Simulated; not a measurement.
Molecular dynamics, with input and output: C$_{2}$H$_{2}$Zn

C$_{2}$H$_{2}$Zn, computed with RKS revPBE-d3bj/6-31G*.

The geometry comes from this level: PBE0-D4/def2-TZVP. Figures and captions count atoms from 1; the log counts them from 0 in places.

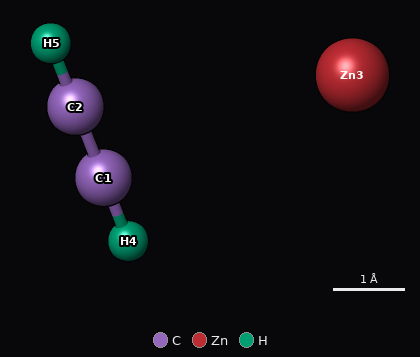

The structure as given in the input (ball-and-stick view, seen at a tilt; atoms are numbered from 1 in the order of the input). Sticks mark near contacts.

Input file:
```yaml
crystal:
  periodic: [false, false, false]
  atoms:
    - {symbol: C, position_ang: [-0.740478, 0.119752, -0.468913]}
    - {symbol: C, position_ang: [0.043653, 1.005914, -0.286728]}
    - {symbol: Zn, position_ang: [1.443335, -2.324871, 1.469670]}
    - {symbol: H, position_ang: [-1.440248, -0.665891, -0.632993]}
    - {symbol: H, position_ang: [0.743537, 1.791397, -0.122538]}
basis:
  gaussian: {orbitals: "6-31G*"}
hamiltonian: {xc: {name: revPBE}, dispersion: d3bj}
md: {timestep: 1 fs, n_steps: 30, ensemble: nvt_langevin, temperature: 1500, initial_velocities: maxwell_boltzmann, friction: 0.01, seed: 16}
```

Launched with:
```bash
dft run in.yaml --threads 2 --pin off --events-out ev --progress --plain --max-ram 4352MiB
```

What the program printed:
```
Functional definition: revPBE
  name "revPBE"
  cite "Zhang & Yang, Phys. Rev. Lett. 80, 890 (1998) doi:10.1103/PhysRevLett.80.890"
  cite "Perdew, Burke & Ernzerhof, Phys. Rev. Lett. 77, 3865 (1996) doi:10.1103/PhysRevLett.77.3865"
  parameter kappa = 1.245
  parameter beta = 0.06672455060314922
  exchange = pbe_x(kappa = kappa, mu = beta*pi^2/3)
  correlation = pbe_c(beta = beta)
796 factors; their error is unknown
mean field evaluation 1: about -50506.0979 eV, gradient 4.0e1 eV
mean field evaluation 2: about -50503.4769 eV, gradient 5.0e1 eV
mean field evaluation 4: about -50510.0837 eV, gradient 3.7e0 eV
mean field evaluation 8: about -50510.0886 eV, gradient 1.0e-1 eV
mean field -50510.08863373 eV, -1856.2115203219 hartree, gradient 3.6e-5 eV, S^2 0.000000; 0 other end points of the search recorded, 0 dependent functions left out
the calculation of the forces begins
reference -50510.08867458 eV, -1856.2115218231 hartree; 22, 22 occupied and 48, 48 virtual orbitals, 796 factors
md step     0: t =     0.00 fs  T =  1200.0 K  F+E_penalty+E_count = -50510.25342961 eV  E_kin = 0.775560 eV  (24 SCF iters)
these checks for a lower state are left out or cut short: starts, cluster_reference, orbital_swaps, neighbouring_geometries, increment
796 factors; their error is unknown
mean field evaluation 16: about -50509.9843 eV, gradient 2.6e0 eV
mean field -50509.98055794 eV, -1856.2075486100 hartree, gradient 1.4e-5 eV, S^2 0.000000; 0 other end points of the search recorded, 0 dependent functions left out
the calculation of the forces begins
reference -50509.98059874 eV, -1856.2075501091 hartree; 22, 22 occupied and 48, 48 virtual orbitals, 796 factors
md step     1: t =     1.00 fs  T =  1080.8 K  F+E_penalty+E_count = -50510.14600568 eV  E_kin = 0.698518 eV  (26 SCF iters, 3 dispersion substeps)
[... from here on the SCF iterations and repeated set-up lines of each step are left out, up to the last step ...]
md step     2: t =     2.00 fs  T =   988.9 K  F+E_penalty+E_count = -50510.01934778 eV  E_kin = 0.639125 eV  (26 SCF iters, 3 dispersion substeps)
md step     3: t =     3.00 fs  T =   901.9 K  F+E_penalty+E_count = -50509.98085321 eV  E_kin = 0.582899 eV  (26 SCF iters, 3 dispersion substeps)
md step     4: t =     4.00 fs  T =   845.8 K  F+E_penalty+E_count = -50510.04436192 eV  E_kin = 0.546616 eV  (27 SCF iters, 3 dispersion substeps)
md step     5: t =     5.00 fs  T =   957.7 K  F+E_penalty+E_count = -50510.14057847 eV  E_kin = 0.618934 eV  (28 SCF iters, 3 dispersion substeps)
md step     6: t =     6.00 fs  T =  1013.1 K  F+E_penalty+E_count = -50510.17964312 eV  E_kin = 0.654792 eV  (27 SCF iters, 3 dispersion substeps)
md step     7: t =     7.00 fs  T =   955.6 K  F+E_penalty+E_count = -50510.11526537 eV  E_kin = 0.617573 eV  (27 SCF iters, 3 dispersion substeps)
md step     8: t =     8.00 fs  T =   937.8 K  F+E_penalty+E_count = -50510.04211265 eV  E_kin = 0.606118 eV  (27 SCF iters, 3 dispersion substeps)
md step     9: t =     9.00 fs  T =  1027.1 K  F+E_penalty+E_count = -50510.00453111 eV  E_kin = 0.663796 eV  (27 SCF iters, 3 dispersion substeps)
md step    10: t =    10.00 fs  T =  1028.7 K  F+E_penalty+E_count = -50509.94639384 eV  E_kin = 0.664852 eV  (27 SCF iters, 3 dispersion substeps)
md step    11: t =    11.00 fs  T =   773.6 K  F+E_penalty+E_count = -50509.83988349 eV  E_kin = 0.500004 eV  (28 SCF iters, 3 dispersion substeps)
md step    12: t =    12.00 fs  T =   709.1 K  F+E_penalty+E_count = -50509.71875687 eV  E_kin = 0.458310 eV  (28 SCF iters, 3 dispersion substeps)
md step    13: t =    13.00 fs  T =   687.5 K  F+E_penalty+E_count = -50509.65974831 eV  E_kin = 0.444332 eV  (28 SCF iters, 3 dispersion substeps)
md step    14: t =    14.00 fs  T =   872.7 K  F+E_penalty+E_count = -50509.75055031 eV  E_kin = 0.563998 eV  (28 SCF iters, 3 dispersion substeps)
md step    15: t =    15.00 fs  T =   936.6 K  F+E_penalty+E_count = -50509.87972881 eV  E_kin = 0.605324 eV  (28 SCF iters, 3 dispersion substeps)
md step    16: t =    16.00 fs  T =  1065.0 K  F+E_penalty+E_count = -50509.90555811 eV  E_kin = 0.688292 eV  (28 SCF iters, 3 dispersion substeps)
md step    17: t =    17.00 fs  T =   897.0 K  F+E_penalty+E_count = -50509.85062435 eV  E_kin = 0.579759 eV  (26 SCF iters, 3 dispersion substeps)
md step    18: t =    18.00 fs  T =   824.0 K  F+E_penalty+E_count = -50509.81154942 eV  E_kin = 0.532542 eV  (27 SCF iters, 3 dispersion substeps)
md step    19: t =    19.00 fs  T =   822.0 K  F+E_penalty+E_count = -50509.84573314 eV  E_kin = 0.531247 eV  (27 SCF iters, 3 dispersion substeps)
md step    20: t =    20.00 fs  T =  1064.3 K  F+E_penalty+E_count = -50509.94933262 eV  E_kin = 0.687825 eV  (27 SCF iters, 3 dispersion substeps)
md step    21: t =    21.00 fs  T =  1057.7 K  F+E_penalty+E_count = -50509.98162679 eV  E_kin = 0.683621 eV  (27 SCF iters, 3 dispersion substeps)
md step    22: t =    22.00 fs  T =   927.5 K  F+E_penalty+E_count = -50509.91751710 eV  E_kin = 0.599471 eV  (26 SCF iters, 3 dispersion substeps)
md step    23: t =    23.00 fs  T =  1098.8 K  F+E_penalty+E_count = -50509.94915302 eV  E_kin = 0.710123 eV  (28 SCF iters, 3 dispersion substeps)
md step    24: t =    24.00 fs  T =  1428.7 K  F+E_penalty+E_count = -50510.09340563 eV  E_kin = 0.923344 eV  (28 SCF iters, 3 dispersion substeps)
md step    25: t =    25.00 fs  T =  1535.8 K  F+E_penalty+E_count = -50510.11902656 eV  E_kin = 0.992611 eV  (28 SCF iters, 3 dispersion substeps)
md step    26: t =    26.00 fs  T =  1322.5 K  F+E_penalty+E_count = -50510.00284127 eV  E_kin = 0.854759 eV  (27 SCF iters, 3 dispersion substeps)
md step    27: t =    27.00 fs  T =  1109.7 K  F+E_penalty+E_count = -50509.87733096 eV  E_kin = 0.717177 eV  (27 SCF iters, 3 dispersion substeps)
md step    28: t =    28.00 fs  T =   989.2 K  F+E_penalty+E_count = -50509.83579143 eV  E_kin = 0.639343 eV  (29 SCF iters, 3 dispersion substeps)
md step    29: t =    29.00 fs  T =  1013.9 K  F+E_penalty+E_count = -50509.89942020 eV  E_kin = 0.655284 eV  (28 SCF iters, 3 dispersion substeps)
these checks for a lower state are left out or cut short: starts, cluster_reference, orbital_swaps, neighbouring_geometries, increment
796 factors; their error is unknown
mean field -50509.84403154 eV, -1856.2025313571 hartree, gradient 5.3e-6 eV, S^2 0.000000; 0 other end points of the search recorded, 0 dependent functions left out
the calculation of the forces begins
reference -50509.84407288 eV, -1856.2025328763 hartree; 22, 22 occupied and 48, 48 virtual orbitals, 796 factors
796 factors; their error is unknown
mean field evaluation 256: about -50509.8440 eV, gradient 6.5e-3 eV
mean field -50509.84403154 eV, -1856.2025313571 hartree, gradient 6.7e-6 eV, S^2 0.000000; 1 other end points of the search recorded, 0 dependent functions left out
the calculation of the forces begins
reference -50509.84407288 eV, -1856.2025328763 hartree; 22, 22 occupied and 48, 48 virtual orbitals, 796 factors
md step    30: t =    30.00 fs  T =  1210.8 K  F+E_penalty+E_count = -50510.01134780 eV  E_kin = 0.782569 eV  (26 SCF iters, 3 dispersion substeps)
```

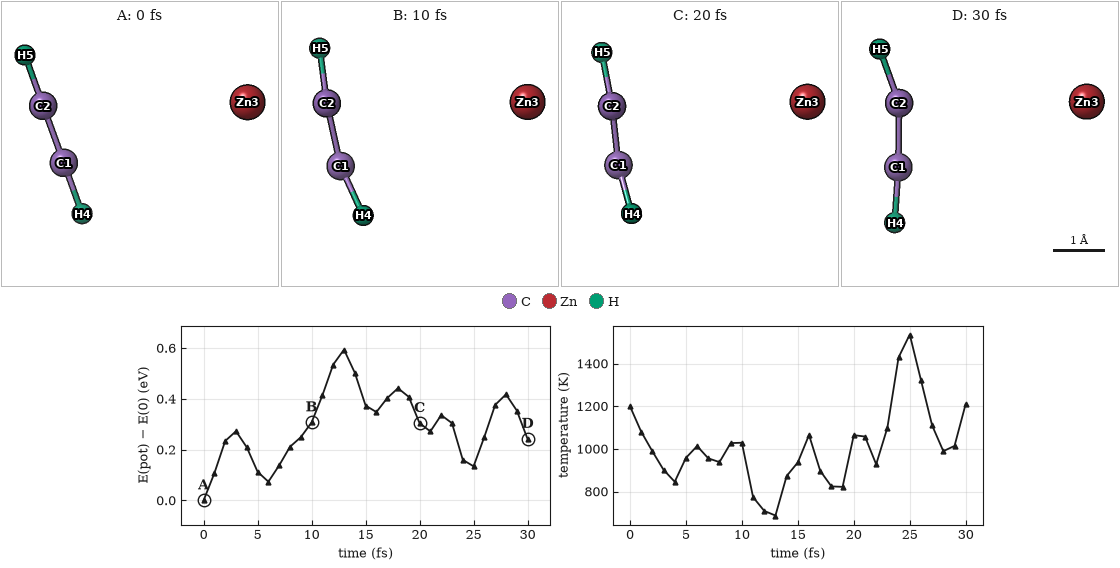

Frames of the molecular dynamics (ball-and-stick, seen on its broad side) above the curves, on which the letters mark them. The trajectory kept here has 31 frames over 30 fs. The temperature starts at 1200 K, ranges from 688 to 1536 K and averages 1081 K over the second half. The potential energy ends 0.242 eV above its first value. After an unweighted best fit of the last frame on the first, the root-mean-square displacement is 0.28 Å.

```
Total energy: -50510.01138914 eV, -1856.2086816356 hartree
Atom 0 at    -0.925150     0.419529    -0.267770 Å, force     3.401139     1.734616     0.354308 eV/Å
Atom 1 at     0.254073     0.885921    -0.173036 Å, force    -2.925700    -0.262115    -0.704787 eV/Å
Atom 2 at     1.434270    -2.191698     1.479671 Å, force    -0.012410     0.043914    -0.022571 eV/Å
Atom 3 at    -1.976043     0.127291    -0.241654 Å, force     0.625045    -0.171922     0.035514 eV/Å
Atom 4 at     1.127485     1.586529    -0.317112 Å, force    -1.088073    -1.344492     0.337535 eV/Å
Dipole moment:    -0.140790     0.214799    -0.109059 e Å
```

Trajectory as extended XYZ (Å, eV, eV/Å), 18 of the 31 frames kept, from step=0 to step=30:
```
5
Properties=species:S:1:pos:R:3:forces:R:3 step=0 time_fs=0.0 energy=-50510.25343 temperature=1200.0
C    -0.7405    0.1198   -0.4689   -1.2289  -1.4510  -0.2674
C     0.0437    1.0059   -0.2867    1.2571   1.4088   0.2955
Zn    1.4433   -2.3249    1.4697   -0.0214   0.0305  -0.0209
H    -1.4402   -0.6659   -0.6330   -0.2552  -0.2717  -0.0642
H     0.7435    1.7914   -0.1225    0.2485   0.2835   0.0569
5
Properties=species:S:1:pos:R:3:forces:R:3 step=2 time_fs=2.0 energy=-50510.01935 temperature=988.9
C    -0.7444    0.1461   -0.4605   -5.0735  -5.4403  -0.7870
C     0.0400    0.9885   -0.2847    2.6338   2.8296   0.5980
Zn    1.4454   -2.3232    1.4673   -0.0194   0.0293  -0.0196
H    -1.5016   -0.6511   -0.5194    0.6370   0.7509  -0.0563
H     0.7930    1.6666   -0.1929    1.8221   1.8304   0.2648
5
Properties=species:S:1:pos:R:3:forces:R:3 step=4 time_fs=4.0 energy=-50510.04436 temperature=845.8
C    -0.7639    0.1600   -0.4549   -5.2896  -5.3007  -0.4515
C     0.0462    0.9796   -0.2780    3.8588   3.5771   0.6281
Zn    1.4472   -2.3209    1.4652   -0.0187   0.0288  -0.0192
H    -1.5463   -0.6167   -0.4108    0.6610   0.7974  -0.2621
H     0.8940    1.5922   -0.2405    0.7885   0.8974   0.1047
5
Properties=species:S:1:pos:R:3:forces:R:3 step=5 time_fs=5.0 energy=-50510.14058 temperature=957.7
C    -0.7788    0.1612   -0.4537   -3.5579  -3.4831  -0.0493
C     0.0559    0.9801   -0.2745    3.3842   2.6888   0.3327
Zn    1.4480   -2.3199    1.4632   -0.0188   0.0290  -0.0193
H    -1.5600   -0.5977   -0.3643    0.3702   0.5364  -0.3148
H     0.9539    1.5716   -0.2561   -0.1776   0.2289   0.0506
5
Properties=species:S:1:pos:R:3:forces:R:3 step=7 time_fs=7.0 energy=-50510.11527 temperature=955.6
C    -0.8123    0.1608   -0.4548    1.5052   1.2923   0.4641
C     0.0813    0.9823   -0.2645    1.3443   0.2093  -0.4440
Zn    1.4497   -2.3152    1.4606   -0.0189   0.0296  -0.0198
H    -1.5607   -0.5381   -0.2682   -1.2548  -0.9360  -0.0698
H     1.0543    1.5472   -0.2994   -1.5758  -0.5952   0.0696
5
Properties=species:S:1:pos:R:3:forces:R:3 step=9 time_fs=9.0 energy=-50510.00453 temperature=1027.1
C    -0.8418    0.1710   -0.4592    3.0551   2.5068   1.1034
C     0.1061    0.9865   -0.2555   -0.7694  -1.6683  -1.0103
Zn    1.4513   -2.3089    1.4579   -0.0183   0.0303  -0.0200
H    -1.6126   -0.4998   -0.1576   -0.5690  -0.2677  -0.2221
H     1.1045    1.5106   -0.3538   -1.6984  -0.6010   0.1489
5
Properties=species:S:1:pos:R:3:forces:R:3 step=11 time_fs=11.0 energy=-50509.83988 temperature=773.6
C    -0.8642    0.1866   -0.4603    2.6687   2.1155   2.1967
C     0.1301    0.9896   -0.2482   -3.9634  -3.5828  -1.1277
Zn    1.4533   -2.3028    1.4561   -0.0175   0.0311  -0.0201
H    -1.6961   -0.4670   -0.0415    1.1573   1.0814  -1.0179
H     1.0829    1.4523   -0.4103    0.1550   0.3547  -0.0310
5
Properties=species:S:1:pos:R:3:forces:R:3 step=12 time_fs=12.0 energy=-50509.71876 temperature=709.1
C    -0.8726    0.1950   -0.4578    2.5892   2.0766   2.5278
C     0.1376    0.9896   -0.2451   -5.4522  -4.2997  -0.9834
Zn    1.4543   -2.2986    1.4563   -0.0173   0.0316  -0.0202
H    -1.7224   -0.4384    0.0065    1.5014   1.2605  -1.2646
H     1.0616    1.4278   -0.4374    1.3788   0.9309  -0.2595
5
Properties=species:S:1:pos:R:3:forces:R:3 step=14 time_fs=14.0 energy=-50509.75055 temperature=872.7
C    -0.8861    0.2159   -0.4450    2.3056   1.9197   2.6150
C     0.1393    0.9826   -0.2392   -4.7953  -3.7008  -1.0401
Zn    1.4557   -2.2887    1.4582   -0.0172   0.0323  -0.0203
H    -1.7398   -0.3495    0.0766    1.3254   0.9525  -1.3424
H     1.0638    1.4039   -0.4902    1.1814   0.7964  -0.2122
5
Properties=species:S:1:pos:R:3:forces:R:3 step=16 time_fs=16.0 energy=-50509.90556 temperature=1065.0
C    -0.8912    0.2437   -0.4244    1.6100   1.3351   1.6246
C     0.1251    0.9640   -0.2343    0.2588  -0.7188  -1.7048
Zn    1.4552   -2.2788    1.4605   -0.0175   0.0322  -0.0200
H    -1.7109   -0.2365    0.0975   -0.2186  -0.1375  -0.5907
H     1.1232    1.4117   -0.5435   -1.6327  -0.5110   0.6910
5
Properties=species:S:1:pos:R:3:forces:R:3 step=18 time_fs=18.0 energy=-50509.81155 temperature=824.0
C    -0.8854    0.2778   -0.4032   -0.4417  -0.1689   0.5309
C     0.1162    0.9416   -0.2289    4.4258   1.9632  -1.6247
Zn    1.4550   -2.2680    1.4635   -0.0173   0.0319  -0.0194
H    -1.6976   -0.1411    0.0954   -1.6285  -0.9431   0.1079
H     1.1389    1.4089   -0.5518   -2.3383  -0.8831   1.0053
5
Properties=species:S:1:pos:R:3:forces:R:3 step=19 time_fs=19.0 energy=-50509.84573 temperature=822.0
C    -0.8821    0.2927   -0.3923   -1.8171  -1.0169   0.3931
C     0.1176    0.9315   -0.2261    5.3248   2.6269  -1.3309
Zn    1.4539   -2.2619    1.4654   -0.0170   0.0319  -0.0192
H    -1.7093   -0.1131    0.0897   -1.6653  -0.9491   0.0783
H     1.1159    1.3988   -0.5374   -1.8254  -0.6928   0.8787
5
Properties=species:S:1:pos:R:3:forces:R:3 step=21 time_fs=21.0 energy=-50509.98163 temperature=1057.7
C    -0.8870    0.3192   -0.3696   -2.8102  -1.3919   0.9074
C     0.1367    0.9212   -0.2240    1.6049   0.8046  -0.2788
Zn    1.4510   -2.2491    1.4692   -0.0162   0.0327  -0.0191
H    -1.7755   -0.0767    0.0748   -0.5176  -0.3897  -0.4522
H     1.0253    1.3769   -0.4863    1.7391   0.9444  -0.1573
5
Properties=species:S:1:pos:R:3:forces:R:3 step=23 time_fs=23.0 energy=-50509.94915 temperature=1098.8
C    -0.9011    0.3403   -0.3512   -1.5645  -0.4942   1.3071
C     0.1663    0.9147   -0.2191   -2.8669  -1.6782   0.1909
Zn    1.4478   -2.2361    1.4702   -0.0154   0.0343  -0.0194
H    -1.8608   -0.0394    0.0422    0.7171   0.0905  -0.7627
H     0.9971    1.4043   -0.4435    3.7297   2.0476  -0.7160
5
Properties=species:S:1:pos:R:3:forces:R:3 step=25 time_fs=25.0 energy=-50510.11903 temperature=1535.8
C    -0.9145    0.3587   -0.3293    0.2393   0.4999   1.1193
C     0.1941    0.9054   -0.2061   -0.7106   0.0309  -0.7669
Zn    1.4444   -2.2219    1.4718   -0.0146   0.0365  -0.0201
H    -1.9215    0.0061   -0.0166    1.0818   0.1346  -0.6099
H     1.0894    1.5157   -0.4105   -0.5959  -0.7018   0.2775
5
Properties=species:S:1:pos:R:3:forces:R:3 step=26 time_fs=26.0 energy=-50510.00284 temperature=1322.5
C    -0.9207    0.3669   -0.3177    1.6054   1.1075   0.8612
C     0.2081    0.8984   -0.1992   -0.3696   0.6382  -0.9922
Zn    1.4423   -2.2150    1.4727   -0.0141   0.0381  -0.0206
H    -1.9332    0.0339   -0.0603    0.6836  -0.0544  -0.3651
H     1.1339    1.5739   -0.3993   -1.9053  -1.7294   0.5166
5
Properties=species:S:1:pos:R:3:forces:R:3 step=28 time_fs=28.0 energy=-50509.83579 temperature=989.2
C    -0.9291    0.3879   -0.2929    4.0262   2.0180   0.4903
C     0.2353    0.8877   -0.1852   -1.4482   0.6385  -1.0308
Zn    1.4384   -2.2026    1.4762   -0.0129   0.0417  -0.0218
H    -1.9445    0.0833   -0.1558   -0.2037  -0.3972  -0.0172
H     1.1591    1.6291   -0.3702   -2.3614  -2.3010   0.5795
5
Properties=species:S:1:pos:R:3:forces:R:3 step=30 time_fs=30.0 energy=-50510.01135 temperature=1210.8
C    -0.9252    0.4195   -0.2678    3.4011   1.7346   0.3543
C     0.2541    0.8859   -0.1730   -2.9257  -0.2621  -0.7048
Zn    1.4343   -2.1917    1.4797   -0.0124   0.0439  -0.0226
H    -1.9760    0.1273   -0.2417    0.6250  -0.1719   0.0355
H     1.1275    1.5865   -0.3171   -1.0881  -1.3445   0.3375
```

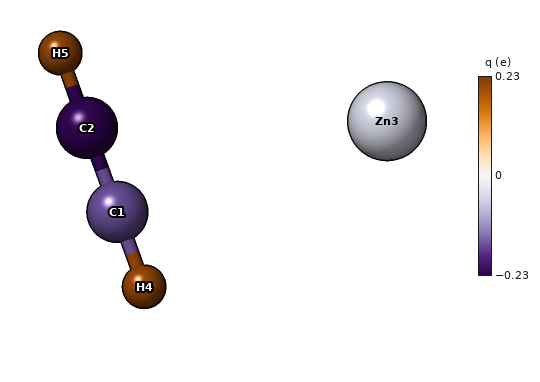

Mulliken charges, as the colour of each atom (ball-and-stick view, seen on its broad side; atoms are numbered from 1 in the order of the input). By element: C −0.22 to −0.16, Zn −0.04 and H +0.21 e.

Summary:

- outcome: finished
- mean temperature over the second half: 1081 K
- trajectory: 30 steps, 30 fs
- ensemble: nvt_langevin
- temperature in the input: 1500 K
- time step: 1 fs
- potential energy (last step): −50510.0114 eV
- mean-field energy (last step): −50509.8441 eV
- dispersion energy (last step): −0.1673 eV
- SCF solution under orbital rotations (last step): stable
- largest force (length of the vector) (last step): 3.834 eV/Å
- dipole moment (last step): 1.34 D
- hardware: 2 threads of Arm Neoverse V2, 23 GiB of memory available, shared host
- wall time: 20 s (CPU time 38 s)
- peak memory: 0.32 GiB

So short a trajectory is not equilibrated. The logged temperature at the start can lie below the typed one, since it is counted over all degrees of freedom.
